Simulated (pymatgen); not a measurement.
# X-ray and neutron powder patterns of BaFeF₄

BaFeF₄ (space group Cmc2₁, No. 36), with a = 4.240 Å, b = 14.873 Å and c = 5.834 Å. The two patterns below are simulations from the same structure, for Mo Kα radiation (0.7107 Å) and neutrons of 1.622 Å (without magnetic scattering). The axis d doesn’t depend on the wavelength, so lines of the same planes stand at the same place.

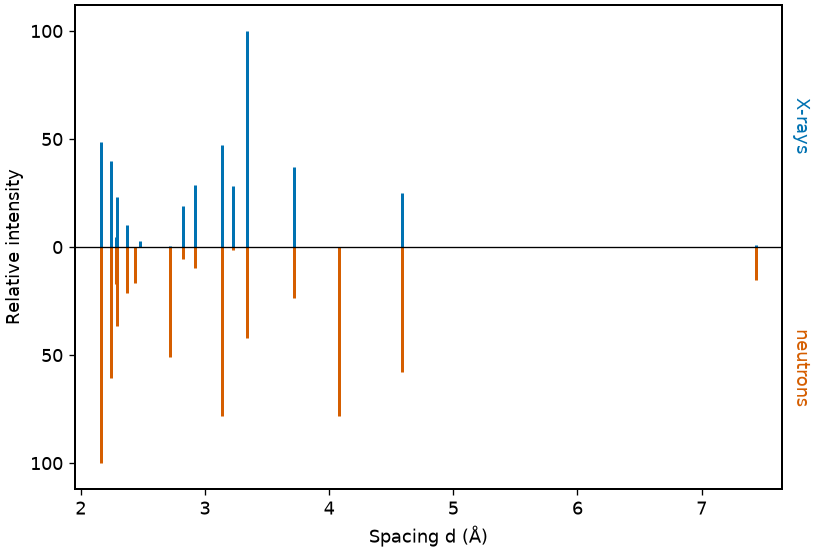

In the range that both cover, (111) (d = 3.342 Å) is the strongest line with X-rays and (132) (d = 2.163 Å) with neutrons. (132) goes from 49 % with X-rays to 100 % with neutrons. (111) goes from 100 % with X-rays to 42 % with neutrons. X-rays scatter from electrons, so Ba with 56 of them outweighs F with 9, and the atoms' scattering falls off towards small d. Neutrons scatter from nuclei, without such a fall-off, and with scattering lengths that have nothing to do with the number of electrons: 5.1 fm for Ba, 9.4 fm for Fe and 5.7 fm for F. Both patterns are scaled to their strongest line in the range shown; lines under about 0.5 % are missing.

Wall times of the underlying runs (pymatgen, BaFeF4), all on 1 thread of Arm Neoverse V2, shared host:

| run | wall time |
| --- | --- |
| X-ray powder pattern | 1.3 s |
| neutron powder pattern | 1.4 s |
